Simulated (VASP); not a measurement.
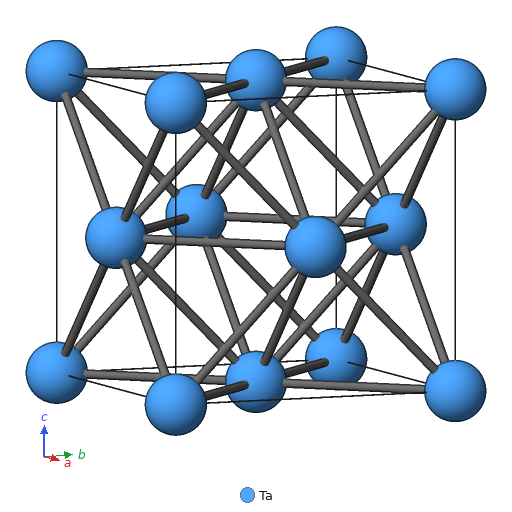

System: Ta, space group Fm-3m (No. 225). The picture shows the conventional cell.

Starting cell:
```xyz
1
Lattice="0.0000 2.1034 2.1034 2.1034 0.0000 2.1034 2.1034 2.1034 0.0000" Properties=species:S:1:pos:R:3 pbc="T T T"
Ta    0.0000    0.0000    0.0000
```

Method: plane-wave DFT, no spin polarisation; energies at scaled volumes of the given cell, shape and fractions fixed, counted from the fit's minimum, third-order Birch-Murnaghan fit (VASP 6.6.1). Level: r2SCAN.

- k mesh: 10×10×10
- occupations: Fermi–Dirac
- smearing width: 0.05 eV
- potentials: VASP PAW PBE potentials, recommended
- wave cutoff: 520 eV

What does the calculation give for the energy and pressure against volume? The volume takes the values 17.87, 18.24, 18.61, 18.98, 19.36 Å³/atom.

A third-order Birch–Murnaghan fit gives V0 = 18.61 Å³/atom, B0 = 198 GPa and B′ = 3.6. The energy is 19.75 meV/atom at volume 17.87 Å³/atom and 17.20 meV/atom at 19.36 Å³/atom; the lowest computed point is at volume 18.61 Å³/atom (0.00 meV/atom). The pressure falls from 8.60 GPa at volume 17.87 Å³/atom to −7.27 GPa at 19.36 Å³/atom, and changes sign near 18.61 Å³/atom.

```tsv
volume (Å³/atom)	energy (meV/atom)	pressure (GPa)
17.87	19.75	8.60
18.24	4.82	4.08
18.61	0.00	-0.05
18.98	4.39	-3.83
19.36	17.20	-7.27
```

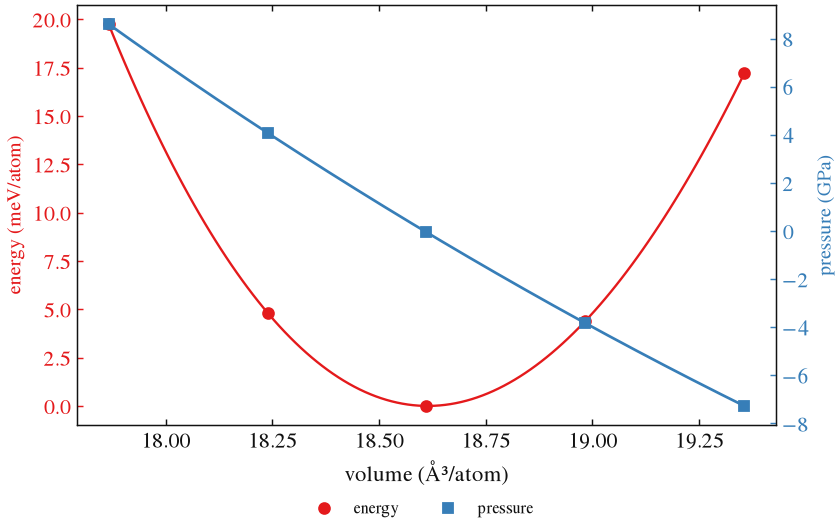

Cost: 6 timed runs behind this (r2SCAN equation of state) took 32 s to 2.9 min of wall time each (median 32 s), on one MPI rank of Intel Xeon Platinum 8259CL (Skylake/Cascade Lake). Launch command: `mpirun -np 1 vasp_std > vasp.out`. The hosts were shared, so the times are rough.
